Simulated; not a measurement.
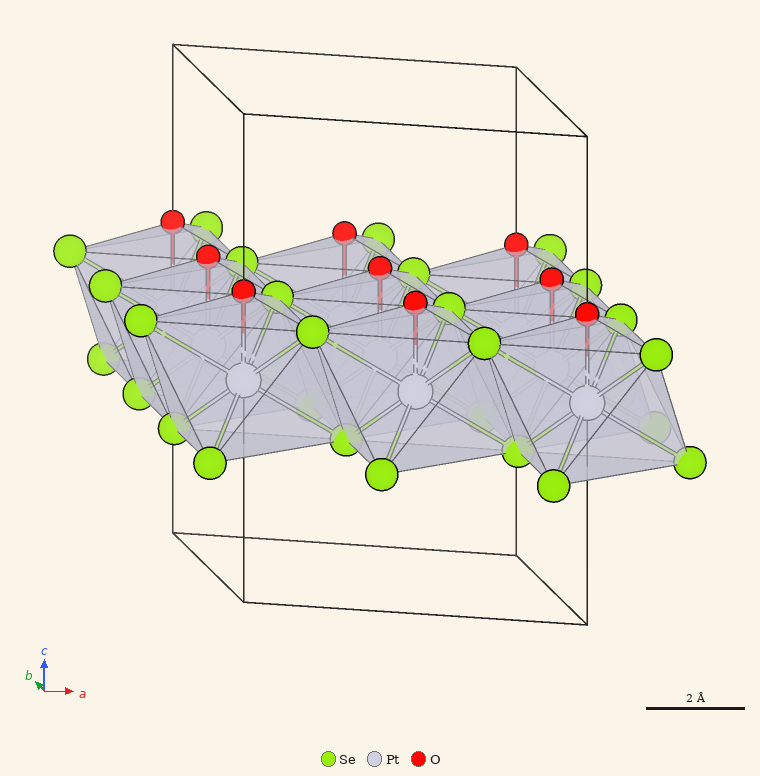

Fig. 1: The input geometry (polyhedral view of the 2 × 2 repeat of the cell, with the vacuum cut short, seen slightly off an axis; polyhedra are completed across the faces of the cell). An atom can appear more than once, as a periodic image.

**Geometry relaxation of PtSe2O (part 1 of 3)**

PtSe2O (slab, 4 atoms in the cell), computed with DFT PBE+D3(BJ), scalar-relativistic, plane waves, PAW, PAW set soft_1, spin-polarised.

The structure derives from an entry of the Crystallography Open Database. The input holds or restrains some coordinates. Forces given for the steps count only the free coordinates.

## Log
```
Engine: dft, x86_64-unknown-linux-gnu
Pseudopotentials: kind: paw
Pseudopotential: Se, paw, valence charge 16, recommended cutoff 420 eV (normal), [file]
Pseudopotential: Pt, paw, valence charge 18, recommended cutoff 420 eV (normal), [file]
Pseudopotential: O, paw, valence charge 6, recommended cutoff 420 eV (normal), [file]
Functional definition: PBE
  parameter kappa = 0.804
  parameter beta = 0.06672455060314922
  exchange = pbe_x(kappa = kappa, mu = beta*pi^2/3)
  correlation = pbe_c(beta = beta)
Crystal: 4 atoms, lattice volume = 215.993 Å³
Basis set: ecut = 420 eV, 4225 PW (Γ), exchange–correlation on 50×50×250 points (8 copies of the dense FFT grid, shifted against one another)
Bands: 35, of which v1, the nominal top of the filled ones, is band 28 counted from 1 (27 counted from 0)
Symmetry: 6 space group operations
k-points: 12 of 81 (time reversal used)
Non-local potential: Se, projectors of the file, l = 0: 2, l = 1: 2, l = 2: 3, l = 3: 1
Non-local potential: Pt, projectors of the file, l = 0: 3, l = 1: 2, l = 2: 2, l = 3: 1
Non-local potential: O, projectors of the file, l = 0: 2, l = 1: 2, l = 2: 1
PAW form: soft (Blöchl's): semilocal exchange-correlation on the pseudo side does not see the compensation charge
PAW one-centre angular grid: Se, 590 points (default); XC on 64 Gauss nodes
PAW one-centre angular grid: Pt, 590 points (default); XC on 64 Gauss nodes
PAW one-centre angular grid: O, 110 points (default); XC on 64 Gauss nodes
Initial density: superposition of atomic densities (neutral atoms: chi_scale 0, normalization atom)
Starting moments: Σ|m| = 2 μB on 1 of 4 sites
Initial wavefunctions: pseudopotential atomic-orbital guess
Functional: x = pbe(κ = 0.804, μ = 0.2195149727645171), c = pbe(β = 0.06672455060314922)
SCF iter   1: F=—  HF=-24025.304865 eV  |F-HF|=—  |Δ(HF+E_count)|=         —  Δρ=4.20e-2 (↑2.82e-2 ↓4.20e-2)  dr2=6.69e0  dr2_m=1.40e0  M=0.507 μB ∫|m|=0.768 μB  β_m=0.40  ethr=3.10e-3  p=-0.000 e·Å  D=-1.52e-6 V/Å  ΔV_dip=0.00 eV  dr2_dipole=8.05e-2  V_vac-E_F(+/−)=4.13/4.13 eV  ⟨swp⟩=9.5  Hψ=3937  notcnv=0
Mixer restart at iter 1: flushing history
efield: sawtooth ramp at fractional position 0.7878 (placed from the atoms, in the widest stretch of the axis that holds none; the zero of the levels goes with the place), width 0.0400; the density the first Hamiltonian is built on has a dipole p = -0.000 e·Å; the dipole correction subtracts the counter field D = -1.52e-6 V/Å, which shifts the + side's vacuum level by +0.00 eV against the − side's; the planar-averaged density in the ramp window peaks in size at 8.7e-6 e/Å³
preconditioner: auto → LDOS  [metal: Δε(μ)=0.011 eV  Ē_g=10.234 eV  σ=0.050 eV  W_gap=0.12  n_scr=42 (ndim 8)  ℏωp=13.1 eV  f_vac=0.662  D(μ)=4.47/eV (n_scr^D=10)]
spin=Collinear: LDOS preconditioning applied to the charge; magnetization (m = ρ↑ − ρ↓) channel mixes plain (no charge-response kernel on spin).
SCF iter   2: F=—  HF=-24026.109416 eV  |F-HF|=—  |Δ(HF+E_count)|=   8.05e-1  Δρ=3.09e-2 (↑2.27e-2 ↓3.09e-2)  dr2=4.38e0  dr2_m=8.20e-1  M=0.272 μB ∫|m|=0.623 μB  β_m=1.00  ethr=3.10e-3  p=0.010 e·Å  D=8.08e-3 V/Å  ΔV_dip=-0.15 eV  dr2_dipole=7.92e-2  V_vac-E_F(+/−)=4.10/4.25 eV  ⟨swp⟩=2.0  Hψ=1322  notcnv=0  defer=42  κ⁻¹=1.0e0(r=1)
preconditioner: auto → Resta (q_TF=auto, 2.179 Å⁻¹)  ε∞=2.7  [insulator: Δε(μ)=0.065 eV  Ē_g=10.178 eV  σ=0.050 eV  W_gap=0.52  n_scr=42 (ndim 8)  ℏωp=13.1 eV  f_vac=0.663  D(μ)=3.21/eV (n_scr^D=8)  ε∞_Penn≈2.7  vacuum switching on, ρ_ref=7.5e-3 e/Å³]
spin=Collinear: Resta preconditioning applied to the charge; magnetization (m = ρ↑ − ρ↓) channel mixes plain (no charge-response kernel on spin).
density mixer auto → broyden: gapped, with many states about μ (density of states about μ 1.04 of a free-electron gas's, 42 screened modes)
SCF iter   3: F=—  HF=-24026.970989 eV  |F-HF|=—  |Δ(HF+E_count)|=   8.62e-1  Δρ=7.50e-3 (↑5.95e-3 ↓7.50e-3)  dr2=7.50e-1  dr2_m=1.59e-2  M=-0.059 μB ∫|m|=0.159 μB  β_m=0.67  ethr=3.10e-3  p=0.085 e·Å  D=7.14e-2 V/Å  ΔV_dip=-1.30 eV  dr2_dipole=1.94e-1  V_vac-E_F(+/−)=4.03/5.32 eV  ⟨swp⟩=3.2  Hψ=1542  notcnv=0  defer=40  κ⁻¹=2.4e-2(r=2)
SCF iter   4: F=—  HF=-24026.918438 eV  |F-HF|=—  |Δ(HF+E_count)|=   5.26e-2  Δρ=5.35e-3 (↑5.35e-3 ↓4.74e-3)  dr2=1.53e-1  dr2_m=3.93e-3  M=-0.001 μB ∫|m|=0.134 μB  β_m=0.30  ethr=1.34e-3  p=0.034 e·Å  D=2.88e-2 V/Å  ΔV_dip=-0.52 eV  dr2_dipole=2.84e-3  V_vac-E_F(+/−)=4.46/4.98 eV  ⟨swp⟩=2.5  Hψ=1161  notcnv=0  defer=50  κ⁻¹=7.0e-3(r=3)
SCF iter   5: F=—  HF=-24026.943305 eV  |F-HF|=—  |Δ(HF+E_count)|=         —  Δρ=5.21e-3 (↑4.05e-3 ↓5.21e-3)  dr2=3.37e-2  dr2_m=3.54e-2  M=-0.028 μB ∫|m|=0.063 μB  β_m=0.49  ethr=2.74e-4  p=0.029 e·Å  D=2.42e-2 V/Å  ΔV_dip=-0.44 eV  dr2_dipole=1.41e-6  V_vac-E_F(+/−)=4.59/5.03 eV  ⟨swp⟩=2.1  Hψ=1296  notcnv=0  defer=50  κ⁻¹=7.0e-3(r=3)
SCF iter   6: F=—  HF=-24026.934133 eV  |F-HF|=—  |Δ(HF+E_count)|=   9.17e-3  Δρ=1.97e-3 (↑1.97e-3 ↓1.94e-3)  dr2=1.30e-2  dr2_m=4.07e-3  M=-0.033 μB ∫|m|=0.037 μB  β_m=0.30  ethr=6.02e-5  p=0.027 e·Å  D=2.27e-2 V/Å  ΔV_dip=-0.41 eV  dr2_dipole=1.23e-3  V_vac-E_F(+/−)=4.62/5.03 eV  ⟨swp⟩=2.0  Hψ=1205  notcnv=0  defer=51  κ⁻¹=1.4e-3(r=4)
SCF iter   7: F=—  HF=-24026.927303 eV  |F-HF|=—  |Δ(HF+E_count)|=   6.83e-3  Δρ=5.02e-4 (↑4.72e-4 ↓5.02e-4)  dr2=2.26e-3  dr2_m=5.14e-5  M=-0.014 μB ∫|m|=0.018 μB  β_m=1.00  ethr=2.32e-5  p=0.016 e·Å  D=1.38e-2 V/Å  ΔV_dip=-0.25 eV  dr2_dipole=7.58e-5  V_vac-E_F(+/−)=4.74/4.99 eV  ⟨swp⟩=2.2  Hψ=1326  notcnv=0  defer=50  κ⁻¹=3.7e-5(r=5)
SCF iter   8: F=—  HF=-24026.926727 eV  |F-HF|=—  |Δ(HF+E_count)|=   5.76e-4  Δρ=7.04e-4 (↑4.56e-4 ↓7.04e-4)  dr2=7.63e-4  dr2_m=5.58e-4  M=-0.009 μB ∫|m|=0.013 μB  β_m=1.00  ethr=4.04e-6  p=0.017 e·Å  D=1.39e-2 V/Å  ΔV_dip=-0.25 eV  dr2_dipole=1.10e-4  V_vac-E_F(+/−)=4.75/5.00 eV  ⟨swp⟩=2.0  Hψ=1273  notcnv=0  defer=50  κ⁻¹=2.7e-5(r=6)
SCF iter   9: F=—  HF=-24026.927349 eV  |F-HF|=—  |Δ(HF+E_count)|=   6.23e-4  Δρ=2.60e-4 (↑1.45e-4 ↓2.60e-4)  dr2=1.21e-4  dr2_m=5.91e-5  M=-0.002 μB ∫|m|=0.004 μB  β_m=0.30  ethr=1.36e-6  p=0.016 e·Å  D=1.33e-2 V/Å  ΔV_dip=-0.24 eV  dr2_dipole=7.92e-6  V_vac-E_F(+/−)=4.75/4.99 eV  ⟨swp⟩=2.0  Hψ=1256  notcnv=0  defer=50  κ⁻¹=2.0e-6(r=7)
SCF iter  10: F=—  HF=-24026.927370 eV  |F-HF|=—  |Δ(HF+E_count)|=   2.10e-5  Δρ=7.94e-5 (↑5.95e-5 ↓7.94e-5)  dr2=1.23e-5  dr2_m=5.87e-6  M=-0.000 μB ∫|m|=0.002 μB  β_m=1.00  ethr=2.16e-7  p=0.016 e·Å  D=1.32e-2 V/Å  ΔV_dip=-0.24 eV  dr2_dipole=6.20e-8  V_vac-E_F(+/−)=4.75/4.99 eV  ⟨swp⟩=2.2  Hψ=1167  notcnv=0  defer=50  κ⁻¹=9.1e-8(r=8)
SCF iter  11: F=—  HF=-24026.927384 eV  |F-HF|=—  |Δ(HF+E_count)|=   1.35e-5  Δρ=5.33e-5 (↑5.26e-5 ↓5.33e-5)  dr2=3.60e-5  dr2_m=4.54e-6  M=0.000 μB ∫|m|=0.001 μB  β_m=0.30  ethr=2.20e-8  p=0.015 e·Å  D=1.28e-2 V/Å  ΔV_dip=-0.23 eV  dr2_dipole=9.24e-6  V_vac-E_F(+/−)=4.75/4.99 eV  ⟨swp⟩=2.0  Hψ=1180  notcnv=0  defer=50  κ⁻¹=2.5e-8(r=8)
SCF iter  12: F=—  HF=-24026.927384 eV  |F-HF|=—  |Δ(HF+E_count)|=   4.11e-7  Δρ=2.53e-5 (↑2.53e-5 ↓2.32e-5)  dr2=6.97e-6  dr2_m=9.30e-7  M=0.000 μB ∫|m|=0.001 μB  β_m=0.30  ethr=2.20e-8  p=0.015 e·Å  D=1.30e-2 V/Å  ΔV_dip=-0.24 eV  dr2_dipole=1.79e-6  V_vac-E_F(+/−)=4.75/4.99 eV  ⟨swp⟩=1.7  Hψ=896  notcnv=0  defer=50  κ⁻¹=6.8e-8(r=8)
SCF iter  13: F=—  HF=-24026.927385 eV  |F-HF|=—  |Δ(HF+E_count)|=   4.35e-7  Δρ=9.40e-6 (↑8.26e-6 ↓9.40e-6)  dr2=1.60e-7  dr2_m=1.27e-7  M=0.000 μB ∫|m|=0.000 μB  β_m=0.30  ethr=1.24e-8  p=0.016 e·Å  D=1.31e-2 V/Å  ΔV_dip=-0.24 eV  dr2_dipole=2.41e-8  V_vac-E_F(+/−)=4.75/4.99 eV  ⟨swp⟩=1.7  Hψ=905  notcnv=0  defer=50  κ⁻¹=7.3e-7(r=8)
SCF iter  14: F=—  HF=-24026.927385 eV  |F-HF|=—  |Δ(HF+E_count)|=   1.92e-7  Δρ=5.56e-6 (↑5.56e-6 ↓4.97e-6)  dr2=5.57e-8  dr2_m=4.67e-8  M=0.000 μB ∫|m|=0.000 μB  β_m=0.46  ethr=2.85e-10  p=0.016 e·Å  D=1.31e-2 V/Å  ΔV_dip=-0.24 eV  dr2_dipole=7.67e-9  V_vac-E_F(+/−)=4.75/4.99 eV  ⟨swp⟩=2.5  Hψ=1239  notcnv=0  defer=50  κ⁻¹=1.3e-6(r=8)
SCF iter  15: F=—  HF=-24026.927385 eV  |F-HF|=—  |Δ(HF+E_count)|=   8.05e-8  Δρ=3.00e-6 (↑2.57e-6 ↓3.00e-6)  dr2=1.01e-8  dr2_m=1.38e-8  M=0.000 μB ∫|m|=0.000 μB  β_m=0.30  ethr=9.95e-11  p=0.016 e·Å  D=1.31e-2 V/Å  ΔV_dip=-0.24 eV  dr2_dipole=1.49e-9  V_vac-E_F(+/−)=4.75/4.99 eV  ⟨swp⟩=10.2  Hψ=3216  notcnv=0  κ⁻¹=3.4e-6(r=8)
SCF iter  16: F=-24026.927385 eV  HF=-24026.927385 eV  |F-HF|=9.74e-9  |Δ(HF+E_count)|=   3.45e-8  Δρ=1.14e-6 (↑8.12e-7 ↓1.14e-6)  dr2=1.18e-8  dr2_m=5.37e-10  M=0.000 μB ∫|m|=0.000 μB  ethr=1.80e-11  p=0.016 e·Å  D=1.31e-2 V/Å  ΔV_dip=-0.24 eV  dr2_dipole=1.40e-9  V_vac-E_F(+/−)=4.75/4.99 eV  ⟨swp⟩=3.9  Hψ=1936  notcnv=0
WARN: the starting moments were not kept: the SCF closed with an absolute magnetisation of 4.2e-5 μB, where they sum to 2 μB in size (1 site). That is at most 0.1 of that sum. Measured as dr2_m measures the in/out step, that magnetisation stands 2.4e-10 eV from none, at or under the dr2_threshold of 1.6e-5 eV: it is no larger than a step whose dr2_m would equal this threshold. The system may hold no moment; this SCF shows only that its start led to no more than that. To try another start: raise the starting moments (crystal.atoms[].spin, magnetization.per_species, magnetization.initial_magnetization, or on a non-collinear deck that types none of these the spinor_matrix: blocks that start its atoms; where the total moment is fixed, keep their sum and leave initial_magnetization as it is; typed ones take the place of any that the run laid by itself, positive ones on a crystal's lanthanoids without a Hubbard term where scf.initial_density.shell_occupations: [] is typed) or, if the notice of its spin-set hold's release reads "site moments contracting" or "site moments show no strong build", lengthen the hold (scf.mixing.spin_hold: { on: { confirm: 4 } }). Each may lead to a state that holds a moment. A second SCF, from the converged charge density, with the starting moments and any scf.initial_density.shell_occupations laid on it anew, would have followed, and was not run: the deck does not ask for one (magnetization.retry_lost_moments is false, the default). To let it run, set magnetization.retry_lost_moments: true and run the deck again, where that key's refused combinations let it; where memory then withholds it, that run's warning says so.
SCF 1 converged in 16 iterations: F = -24026.927385 eV  dr2 = 1.18e-8
  greatest PAW one-centre occupation: 1.000 electrons in one spin orbital (limit 2), on the Pt atom at site 1 (counted from 0), in its partial waves of l = 0
relax step   1: F+E_penalty+E_count = -24026.92738488 eV  Δ(F+E_penalty+E_count) = +0.000e0 eV  max|allowed force component| = 7.275e0 eV/Å  Δτ_max = 0.0000 Å  (16 SCF iters, dr2 threshold 1.56e-5 eV, accepted)
Initial density: handed on by an earlier stage of this run
Starting moments: Σ|m| = 2 μB on 1 of 4 sites; this step starts from the density that it was given
Initial wavefunctions: those handed on with the density
iter 1 solved again at ethr=4.96e-4 eV; its pass at ethr=3.10e-3 eV (dr2=2.78e-1 eV) is discarded
SCF iter   1: F=—  HF=-24027.449244 eV  |F-HF|=—  |Δ(HF+E_count)|=         —  Δρ=1.75e-2 (↑1.22e-2 ↓1.75e-2)  dr2=2.80e-1  dr2_m=3.63e-1  M=0.063 μB ∫|m|=0.189 μB  β_m=0.30  ethr=4.96e-4  p=0.016 e·Å  D=1.31e-2 V/Å  ΔV_dip=-0.24 eV  dr2_dipole=5.01e-2  V_vac-E_F(+/−)=5.10/5.34 eV  ⟨swp⟩=1.7  Hψ=3347  notcnv=0  defer=40
efield: sawtooth ramp at fractional position 0.7878 (handed on by an earlier solve), width 0.0400; the density the first Hamiltonian is built on has a dipole p = 0.016 e·Å; the dipole correction subtracts the counter field D = 1.31e-2 V/Å, which shifts the + side's vacuum level by -0.24 eV against the − side's; the planar-averaged density in the ramp window peaks in size at 8.8e-6 e/Å³
preconditioner: auto → LDOS  [metal: Δε(μ)=0.013 eV  Ē_g=10.681 eV  σ=0.050 eV  W_gap=0.14  n_scr=42 (ndim 8)  ℏωp=13.4 eV  f_vac=0.664  D(μ)=3.56/eV (n_scr^D=8)]
spin=Collinear: LDOS preconditioning applied to the charge; magnetization (m = ρ↑ − ρ↓) channel mixes plain (no charge-response kernel on spin).
SCF iter   2: F=—  HF=-24027.595732 eV  |F-HF|=—  |Δ(HF+E_count)|=   1.46e-1  Δρ=1.23e-2 (↑9.53e-3 ↓1.23e-2)  dr2=1.26e-1  dr2_m=2.05e-1  M=0.049 μB ∫|m|=0.144 μB  β_m=0.63  ethr=4.96e-4  p=0.001 e·Å  D=1.16e-3 V/Å  ΔV_dip=-0.02 eV  dr2_dipole=2.41e-2  V_vac-E_F(+/−)=5.24/5.26 eV  ⟨swp⟩=2.0  Hψ=1152  notcnv=0  defer=48
density mixer auto → msr1: a metal under ldos (density of states about μ 1.02 of a free-electron gas's, 42 screened modes)
SCF iter   3: F=—  HF=-24027.768513 eV  |F-HF|=—  |Δ(HF+E_count)|=   1.73e-1  Δρ=1.95e-3 (↑1.54e-3 ↓1.95e-3)  dr2=7.93e-3  dr2_m=5.08e-3  M=0.005 μB ∫|m|=0.038 μB  β_m=0.67  ethr=2.25e-4  p=-0.018 e·Å  D=-1.54e-2 V/Å  ΔV_dip=0.28 eV  dr2_dipole=9.18e-4  V_vac-E_F(+/−)=5.38/5.10 eV  ⟨swp⟩=2.3  Hψ=1309  notcnv=0  defer=48
SCF iter   4: F=—  HF=-24027.770345 eV  |F-HF|=—  |Δ(HF+E_count)|=   1.83e-3  Δρ=4.05e-4 (↑4.05e-4 ↓2.99e-4)  dr2=8.58e-4  dr2_m=1.27e-4  M=-0.001 μB ∫|m|=0.017 μB  β_m=0.65  ethr=1.42e-5  p=-0.022 e·Å  D=-1.87e-2 V/Å  ΔV_dip=0.34 eV  dr2_dipole=2.14e-6  V_vac-E_F(+/−)=5.46/5.12 eV  ⟨swp⟩=2.0  Hψ=1304  notcnv=0  defer=48
SCF iter   5: F=—  HF=-24027.770457 eV  |F-HF|=—  |Δ(HF+E_count)|=   1.12e-4  Δρ=1.79e-4 (↑1.79e-4 ↓1.57e-4)  dr2=3.70e-5  dr2_m=4.32e-5  M=-0.001 μB ∫|m|=0.011 μB  β_m=0.77  ethr=1.53e-6  p=-0.023 e·Å  D=-1.95e-2 V/Å  ΔV_dip=0.35 eV  dr2_dipole=1.74e-7  V_vac-E_F(+/−)=5.46/5.11 eV  ⟨swp⟩=2.0  Hψ=1227  notcnv=0  defer=48
SCF iter   6: F=—  HF=-24027.770563 eV  |F-HF|=—  |Δ(HF+E_count)|=   1.06e-4  Δρ=7.56e-5 (↑7.56e-5 ↓5.62e-5)  dr2=2.28e-5  dr2_m=6.38e-6  M=-0.001 μB ∫|m|=0.007 μB  β_m=0.78  ethr=6.61e-8  p=-0.023 e·Å  D=-1.95e-2 V/Å  ΔV_dip=0.35 eV  dr2_dipole=6.60e-9  V_vac-E_F(+/−)=5.47/5.12 eV  ⟨swp⟩=11.3  Hψ=4562  notcnv=0
iter 7 did not close the SCF: its close was put off for a magnetic moment that had not settled (scf_convergence_deferred on its scf_iter line)
SCF iter   7: F=-24027.770573 eV  HF=-24027.770572 eV  |F-HF|=3.30e-7  |Δ(HF+E_count)|=   9.69e-6  Δρ=3.52e-5 (↑2.21e-5 ↓3.52e-5)  dr2=1.53e-6  dr2_m=1.44e-6  M=-0.001 μB ∫|m|=0.003 μB  β_m=0.89  ethr=4.07e-8  p=-0.024 e·Å  D=-1.98e-2 V/Å  ΔV_dip=0.36 eV  dr2_dipole=1.20e-7  V_vac-E_F(+/−)=5.47/5.11 eV  ⟨swp⟩=7.6  Hψ=3508  notcnv=0
iter 8 did not close the SCF: its close was put off for a magnetic moment that had not settled (scf_convergence_deferred on its scf_iter line)
SCF iter   8: F=-24027.770574 eV  HF=-24027.770575 eV  |F-HF|=2.95e-7  |Δ(HF+E_count)|=   2.33e-6  Δρ=1.53e-5 (↑1.53e-5 ↓1.11e-5)  dr2=6.42e-7  dr2_m=2.16e-7  M=-0.000 μB ∫|m|=0.001 μB  β_m=0.84  ethr=2.73e-9  p=-0.024 e·Å  D=-1.97e-2 V/Å  ΔV_dip=0.36 eV  dr2_dipole=2.76e-8  V_vac-E_F(+/−)=5.47/5.12 eV  ⟨swp⟩=4.7  Hψ=2907  notcnv=0
SCF iter   9: F=-24027.770575 eV  HF=-24027.770575 eV  |F-HF|=7.08e-8  |Δ(HF+E_count)|=   2.38e-7  Δρ=5.06e-6 (↑5.06e-6 ↓3.63e-6)  dr2=3.92e-8  dr2_m=2.91e-8  M=-0.000 μB ∫|m|=0.000 μB  ethr=1.15e-9  p=-0.024 e·Å  D=-1.97e-2 V/Å  ΔV_dip=0.36 eV  dr2_dipole=1.97e-10  V_vac-E_F(+/−)=5.47/5.12 eV  ⟨swp⟩=4.5  Hψ=2877  notcnv=0
the starting moments were not kept: the SCF closed with an absolute magnetisation of 4.1e-4 μB, where they sum to 2 μB in size (1 site). That is at most 0.1 of that sum. Measured as dr2_m measures the in/out step, that magnetisation stands 4.2e-8 eV from none, at or under the dr2_threshold of 1.0e-4 eV: it is no larger than a step whose dr2_m would equal this threshold.
SCF 2 converged in 9 iterations: F = -24027.770575 eV  dr2 = 3.92e-8
[... from here on the iterations of each SCF are left out, up to the last one ...]
```

A run of the PBE+D3(BJ) relaxation behind this (4 atoms in its input) took 2.4 min (wall time) on one thread of Intel Xeon Platinum 8488C (Sapphire Rapids), with a peak memory of 0.54 GiB. The command was `dft run input.yaml --threads 1 --pin off --max-ram 3072MiB --backend cpu --events-out ev --progress --plain --runs-dir out`. The host was shared with other jobs. The program was a development build.
